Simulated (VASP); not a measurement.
## Geometry relaxation of AlRu (part 1 of 2)

System: AlRu (Pm-3m, 2 atoms in the cell).
Method: Kohn-Sham DFT of a periodic cell, r2SCAN with rVV10, VASP PAW PBE potentials, recommended, no spin polarisation (VASP 6.6.1).

The structure derives from a Materials Project entry.

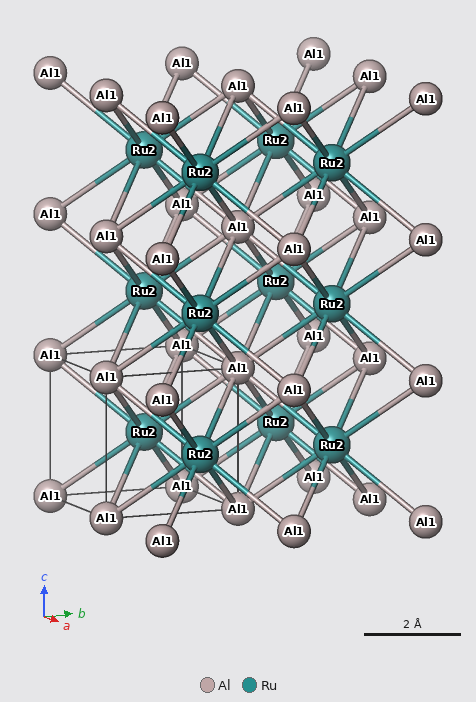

Figure 1. The starting structure (ball-and-stick view of the cell of the calculation, repeated 2 × 2 × 3, seen slightly off an axis; atoms are numbered from 1 in the order of the input).

**INCAR**
```
ALGO = Normal ; BPARAM = 11.95
CPARAM = 0.0093 ; EDIFF = 1E-7
EDIFFG = -0.005 ; ENCUT = 600
IBRION = 2 ; ISIF = 3
ISMEAR = 0 ; IVDW_NL = 2
LASPH = T ; LCHARG = F
LMIXTAU = T ; LREAL = F
LUSE_VDW = T ; LWAVE = F
METAGGA = R2SCAN ; NELM = 100
NSW = 90 ; PREC = Accurate
SIGMA = 0.1
```

**KPOINTS**
```
k-points
0
Gamma
  14 14 14
```

**POSCAR**
```
AlRu
1.0
    2.9824954400      0.0000000000      0.0000000000
    0.0000000000      2.9824954400      0.0000000000
    0.0000000000      0.0000000000      2.9824954400
Al Ru
1 1
Direct
    0.0000000000      0.0000000000      0.0000000000
    0.5000000000      0.5000000000      0.5000000000
```

Run as:
```bash
cat potpaw_PBE.64/Al/POTCAR potpaw_PBE.64/Ru_pv/POTCAR > POTCAR
mpirun -np 1 vasp_std > vasp.out
```

**OSZICAR**
```
N       E                     dE             d eps       ncg     rms          rms(c)
DAV:   1     0.109317245051E+03    0.10932E+03   -0.10639E+04  2928   0.153E+03
DAV:   2    -0.358117291724E+02   -0.14513E+03   -0.13960E+03  3044   0.388E+02
DAV:   3    -0.385608311598E+02   -0.27491E+01   -0.26371E+01  3376   0.543E+01
DAV:   4    -0.385888076710E+02   -0.27977E-01   -0.27910E-01  3552   0.537E+00
DAV:   5    -0.385893069866E+02   -0.49932E-03   -0.49929E-03  3560   0.654E-01    0.160E+01
DAV:   6    -0.333074299834E+02    0.52819E+01   -0.78134E+00  3016   0.373E+01    0.398E+00
DAV:   7    -0.332495936034E+02    0.57836E-01   -0.85800E-01  3056   0.113E+01    0.202E+00
DAV:   8    -0.332709480916E+02   -0.21354E-01   -0.29525E-02  3032   0.219E+00    0.899E-01
DAV:   9    -0.332762560052E+02   -0.53079E-02   -0.29228E-02  3052   0.203E+00    0.455E-01
DAV:  10    -0.332757052322E+02    0.55077E-03   -0.30876E-03  3304   0.697E-01    0.171E-01
DAV:  11    -0.332757162902E+02   -0.11058E-04   -0.52264E-04  3268   0.280E-01    0.384E-02
DAV:  12    -0.332756733317E+02    0.42958E-04   -0.65567E-05  3096   0.103E-01    0.776E-03
DAV:  13    -0.332756416390E+02    0.31693E-04   -0.99613E-06  3396   0.430E-02    0.660E-03
DAV:  14    -0.332756421340E+02   -0.49491E-06   -0.96530E-07  3380   0.125E-02    0.217E-03
DAV:  15    -0.332756420737E+02    0.60282E-07   -0.21433E-07  2892   0.574E-03
   1 F= -.33275642E+02 E0= -.33270859E+02  d E =-.332756E+02
       N       E                     dE             d eps       ncg     rms          rms(c)
DAV:   1    -0.333238748186E+02   -0.48233E-01   -0.74935E-01  2984   0.125E+01    0.199E+00
DAV:   2    -0.332774369476E+02    0.46438E-01   -0.25835E-01  3012   0.622E+00    0.630E-01
DAV:   3    -0.332748555228E+02    0.25814E-02   -0.95388E-03  3048   0.118E+00    0.181E-01
DAV:   4    -0.332747983436E+02    0.57179E-04   -0.14734E-03  3040   0.283E-01    0.381E-02
DAV:   5    -0.332747263644E+02    0.71979E-04   -0.49715E-04  2952   0.314E-01    0.366E-02
DAV:   6    -0.332748956488E+02   -0.16928E-03   -0.30303E-04  2928   0.219E-01    0.985E-03
DAV:   7    -0.332749481338E+02   -0.52485E-04   -0.18453E-05  3496   0.484E-02    0.104E-02
DAV:   8    -0.332749558702E+02   -0.77364E-05   -0.10352E-05  3000   0.440E-02    0.457E-03
DAV:   9    -0.332749555516E+02    0.31867E-06   -0.35314E-07  3384   0.855E-03    0.826E-04
DAV:  10    -0.332749554984E+02    0.53166E-07   -0.61421E-08  1644   0.390E-03
   2 F= -.33274955E+02 E0= -.33270234E+02  d E =0.686575E-03
       N       E                     dE             d eps       ncg     rms          rms(c)
DAV:   1    -0.332957163349E+02   -0.20761E-01   -0.29864E-01  2984   0.795E+00    0.120E+00
DAV:   2    -0.332773509950E+02    0.18365E-01   -0.10834E-01  3028   0.401E+00    0.388E-01
DAV:   3    -0.332759861844E+02    0.13648E-02   -0.44054E-03  3016   0.801E-01    0.986E-02
DAV:   4    -0.332759529006E+02    0.33284E-04   -0.67937E-04  3028   0.201E-01    0.274E-02
DAV:   5    -0.332759244544E+02    0.28446E-04   -0.23192E-04  2940   0.214E-01    0.228E-02
DAV:   6    -0.332759720656E+02   -0.47611E-04   -0.14004E-04  2916   0.148E-01    0.656E-03
DAV:   7    -0.332760045230E+02   -0.32457E-04   -0.69815E-06  3472   0.291E-02    0.652E-03
DAV:   8    -0.332760108425E+02   -0.63195E-05   -0.43072E-06  2988   0.282E-02    0.240E-03
DAV:   9    -0.332760125379E+02   -0.16954E-05   -0.69613E-07  3100   0.118E-02    0.148E-03
DAV:  10    -0.332760126408E+02   -0.10288E-06   -0.61353E-08  1604   0.357E-03    0.979E-04
DAV:  11    -0.332760125516E+02    0.89223E-07   -0.65935E-09  1520   0.839E-04
   3 F= -.33276013E+02 E0= -.33271253E+02  d E =-.370478E-03
```

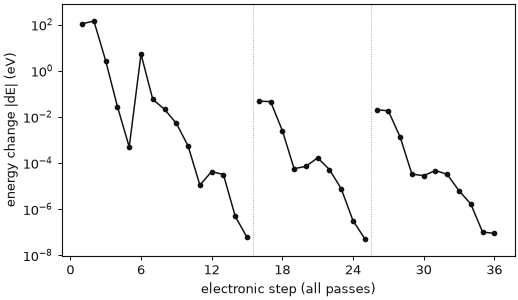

Figure 2. Convergence of the self-consistent field: energy change |dE| against the electronic step. Each stretch between dotted lines is the SCF of one geometry step of a relaxation. The 3 ionic steps take 10 to 15 electronic steps each. The density is held fixed in the first few steps, and dE rises again when its update begins.

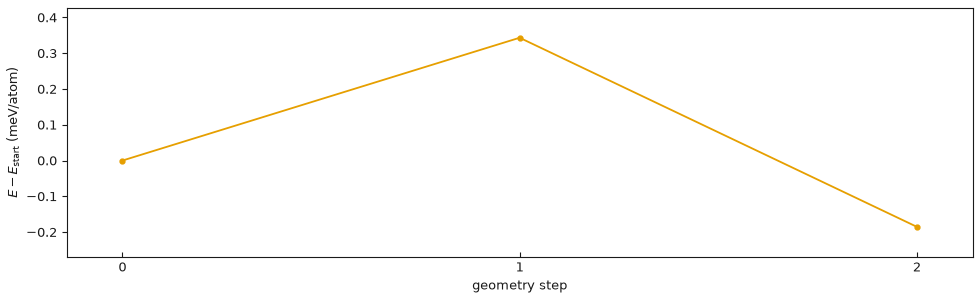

Figure 3. Progress of the relaxation, step by step (steps are counted from 0). No atom moves by more than 0.005 Å relative to the cell. Cell: a = b = c 2.982 → 2.978 Å (−0.1 %). Volume −0.4 %. The space group stays Pm-3m (No. 221). The energy falls by 0.2 meV per atom in 2 geometry steps. All forces vanish by symmetry, so only the cell relaxes.

**Parts of OUTCAR**
```
BPARAM = 11.95
   EDIFF = 1E-7
   EDIFFG = -0.005
   ENCUT = 600
   IBRION = 2
   ISIF = 3
   ISMEAR = 0
   IVDW_NL = 2
   LASPH = T
   LREAL = F
   METAGGA = R2SCAN
   NELM = 100
   NSW = 90
   PREC = Accurate

 ion  position               nearest neighbor table
   1  0.000  0.000  0.000-   2 2.58   2 2.58   2 2.58   2 2.58   2 2.58   2 2.58   2 2.58   2 2.58

   2  0.500  0.500  0.500-   1 2.58   1 2.58   1 2.58   1 2.58   1 2.58   1 2.58   1 2.58   1 2.58

  LATTYP: Found a simple cubic cell.
 ALAT       =     2.9824954400

  Lattice vectors:

 A1 = (   2.9824954400,   0.0000000000,   0.0000000000)
 A2 = (   0.0000000000,   2.9824954400,   0.0000000000)
 A3 = (   0.0000000000,   0.0000000000,   2.9824954400)

Analysis of symmetry for initial positions (statically):
=====================================================================
 Subroutine PRICEL returns:
 Original cell was already a primitive cell.

 Routine SETGRP: Setting up the symmetry group for a
 simple cubic supercell.

 Subroutine GETGRP returns: Found 48 space group operations
 (whereof 48 operations were pure point group operations)
 out of a pool of 48 trial point group operations.

The static configuration has the point symmetry O_h .

Analysis of symmetry for dynamics (positions and initial velocities):
=====================================================================
 Subroutine PRICEL returns:
 Original cell was already a primitive cell.

 Routine SETGRP: Setting up the symmetry group for a
 simple cubic supercell.

 Subroutine GETGRP returns: Found 48 space group operations
 (whereof 48 operations were pure point group operations)
 out of a pool of 48 trial point group operations.

The dynamic configuration has the point symmetry O_h .

 Subroutine INISYM returns: Found 48 space group operations
 (whereof 48 operations are pure point group operations),
 and found     1 'primitive' translations

----------------------------------------------------------------------------------------

                                     Primitive cell

  volume of cell :      26.5301

  direct lattice vectors                    reciprocal lattice vectors
     2.982495440  0.000000000  0.000000000     0.335289700  0.000000000  0.000000000
     0.000000000  2.982495440  0.000000000     0.000000000  0.335289700  0.000000000
     0.000000000  0.000000000  2.982495440     0.000000000  0.000000000  0.335289700

  length of vectors
     2.982495440  2.982495440  2.982495440     0.335289700  0.335289700  0.335289700

  position of ions in fractional coordinates (direct lattice)
     0.000000000  0.000000000  0.000000000
     0.500000000  0.500000000  0.500000000

  ion indices of the primitive-cell ions
   primitive index   ion index
                 1           1
                 2           2

----------------------------------------------------------------------------------------

 KPOINTS: k-points

Automatic generation of k-mesh.
 Grid dimensions read from file:
 generate k-points for:   14   14   14

 Generating k-lattice:

  Cartesian coordinates                     Fractional coordinates (reciprocal lattice)
     0.023949264  0.000000000  0.000000000     0.071428571  0.000000000  0.000000000
     0.000000000  0.023949264  0.000000000     0.000000000  0.071428571  0.000000000
     0.000000000  0.000000000  0.023949264     0.000000000  0.000000000  0.071428571

  Length of vectors
     0.023949264  0.023949264  0.023949264

  Shift w.r.t. Gamma in fractional coordinates (k-lattice)
     0.000000000  0.000000000  0.000000000

 Subroutine IBZKPT returns following result:
 ===========================================

 Found    120 irreducible k-points:

 Following reciprocal coordinates:
            Coordinates               Weight
  0.000000  0.000000  0.000000      1.000000
  0.071429  0.000000  0.000000      6.000000
  0.142857  0.000000  0.000000      6.000000
  0.214286  0.000000  0.000000      6.000000
  0.285714  0.000000  0.000000      6.000000
  0.357143  0.000000  0.000000      6.000000
  0.428571  0.000000  0.000000      6.000000
  0.500000  0.000000  0.000000      3.000000
  0.071429  0.071429  0.000000     12.000000
  0.142857  0.071429  0.000000     24.000000
  0.214286  0.071429  0.000000     24.000000
  0.285714  0.071429  0.000000     24.000000
  0.357143  0.071429  0.000000     24.000000
  0.428571  0.071429  0.000000     24.000000
  0.500000  0.071429  0.000000     12.000000
  0.142857  0.142857  0.000000     12.000000
  0.214286  0.142857  0.000000     24.000000
  0.285714  0.142857  0.000000     24.000000
  0.357143  0.142857  0.000000     24.000000
  0.428571  0.142857  0.000000     24.000000
  0.500000  0.142857  0.000000     12.000000
  0.214286  0.214286  0.000000     12.000000
  0.285714  0.214286  0.000000     24.000000
  0.357143  0.214286  0.000000     24.000000
 [... further k-points ...]
   k-points           NKPTS =    120   k-points in BZ     NKDIM =    120   number of bands    NBANDS=     12
   number of dos      NEDOS =    301   number of ions     NIONS =      2
   total plane-waves  NPLWV =  13824
   dimension x,y,z NGX =    24 NGY =   24 NGZ =   24
   dimension x,y,z NGXF=    48 NGYF=   48 NGZF=   48
   ions per type =               1   1
   NGX,Y,Z   is equivalent  to a cutoff of  13.38, 13.38, 13.38 a.u.
   NGXF,Y,Z  is equivalent  to a cutoff of  26.76, 26.76, 26.76 a.u.
 SYSTEM =  unknown system
   PREC   = accura    normal or accurate (medium, high low for compatibility)
   ISTART =      0    job   : 0-new  1-cont  2-samecut
   ICHARG =      2    charge: 1-file 2-atom 10-const
   ISPIN  =      1    spin polarized calculation?
   LNONCOLLINEAR =      F non collinear calculations
   LSORBIT =      F    spin-orbit coupling
   LASPH  =      T    aspherical Exc in radial PAW
   ENCUT  =  600.0 eV  44.10 Ry    6.64 a.u.   5.96  5.96  5.96*2*pi/ulx,y,z
   NELM   =    100;   NELMIN=  2; NELMDL= -5     # of ELM steps
   EDIFF  = 0.1E-06   stopping-criterion for ELM
   LREAL  =      F    real-space projection
   EDIFFG = -.5E-02   stopping-criterion for IOM
   NSW    =     90    number of steps for IOM
   IBRION =      2    ionic relax: 0-MD 1-quasi-New 2-CG
   NFREE  =      1    steps in history (QN), initial steepest desc. (CG)
   ISIF   =      3    stress and relaxation
   ISYM   =      2    0-nonsym 1-usesym 2-fastsym
   POTIM  = 0.5000    time-step for ionic-motion
   TEBEG  =    0.0;   TEEND  =   0.0 temperature during run
   PSTRESS=    0.0 pullay stress
   NELECT =      17.0000    total number of electrons
   NUPDOWN=      -1.0000    fix difference up-down
   EMIN   =  10.00;   EMAX   =-10.00  energy-range for DOS
   EFERMI =   0.00;   METHOD = LEGACY
   ISMEAR =     0;   SIGMA  =   0.10  broadening in eV -4-tet -1-fermi 0-gaus
   EFERMI_NEDOS =   21; number of points for ismear=-14 and -15
   IALGO  =     38    algorithm
   IMIX   =      4    mixing-type and parameters
     AMIX     =   0.40;   BMIX     =  1.00
     AMIX_MAG =   1.60;   BMIX_MAG =  1.00
  volume/ion in A,a.u.               =      13.27        89.52
  Fermi-wavevector in a.u.,A,eV,Ry     =   1.411382  2.667126 27.102807  1.992000
  Thomas-Fermi vector in A             =   2.533239
   LORBIT       =      0    0 simple, 1 ext, 2 COOP (PROOUT), +10 PAW based schemes
   METAGGA = R2SCAN    functional components
   LHFCALC =     F    Hartree Fock is set to
   AEXX    =    0.0000 exact exchange contribution
   IVDW_NL    =     2    kernel type
   BPARAM     =11.9500
   IVDW    =     0    specifies the selected vdW correction
   LEPSILON=     F    determine dielectric tensor
   LRPA    =     F    only Hartree local field effects (RPA)
```

The VASP run behind this (2 atoms in its input) took 4.3 min of wall time on one MPI rank of Intel Xeon Platinum 8259CL (Skylake/Cascade Lake). The host was shared with other jobs, which can slow a run.
